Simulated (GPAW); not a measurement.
Two runs on KF (Carobbiite).

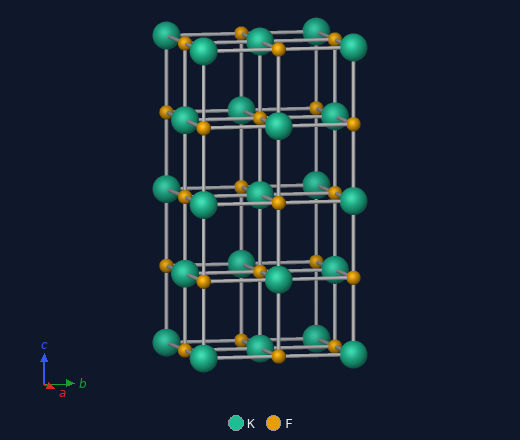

The structure (potassium teal, fluorine orange). 1×1×2 conventional cells are drawn. Some periodic images of atoms are drawn too.

The structure is cubic, space group Fm-3m (No. 225). Conventional cell: a = 5.344 Å, b = 5.344 Å, c = 5.344 Å, α = 90.00°, β = 90.00°, γ = 90.00°. Nearest to K lie 6 F at 2.67 Å. Nearest to F lie 6 K at 2.67 Å. Farther neighbours and most contacts between anions are not listed.

```
K F
1.0
     0.00000    2.67185    2.67185
     2.67185    0.00000    2.67185
     2.67185    2.67185    0.00000
K F
1 1
Direct
  0.00000 0.00000 0.00000
  0.50000 0.50000 0.50000
```

The cell and positions come from the Crystallography Open Database and are kept as given unless a step says otherwise.

The first (GPAW, G0W0 on PBE, PAW, 6×6×6 mesh, 200 bands, screening to 175 eV, Godby-Needs plasmon pole) moved the gap on the mesh from 6.18 eV to 9.61 eV.

Q: What gap does the second give (GPAW, G0W0 with rALDA vertex on PBE, PAW, 6×6×6 mesh, 93 bands, screening to 105 eV, Godby-Needs plasmon pole)?

9.67 eV, that is +0.05 eV from the first. 

These stock PAW sets were not made for GW.

In the G0W0 with rALDA vertex run levels were corrected at 1 k point alone, so a gap called «on the mesh» is the least over those, and an edge elsewhere would be missed.

Measured cost of this study's runs, whether or not they are used above (GPAW, PBE, KF, 2 atoms, k-mesh 6×6×6, cutoff 600 eV), all on 4 MPI ranks of Intel Xeon Platinum 8559C (Emerald Rapids), shared host:

| run | bands | screening cutoff | frequencies | wall time |
| --- | --- | --- | --- | --- |
| states at fixed density | 210 | – | – | 10 s |
| GW | 200 | 175 eV | plasmon pole | 10 min |
| GW | 93 | 105 eV | plasmon pole | 2.2 min |

Each time is that of one step. Some steps read the files of earlier runs, which need not all be listed here.

[Paths, hosts, dates, memory and timing lines, banners, echoed tables and standing remarks are left out of the program output.]

[Logs are printed without paths, hosts, clocks, repeated set-up lines and the standing remarks that a program may print on its own settings, such as how far it seeks lower states.]

[Runs of the session that timed out or met a known fault of the program may be left out.]

[Hosts, paths, dates, database ids (printed as entryN), source tags and the programs' standing remarks are cut or masked in the printed files.]
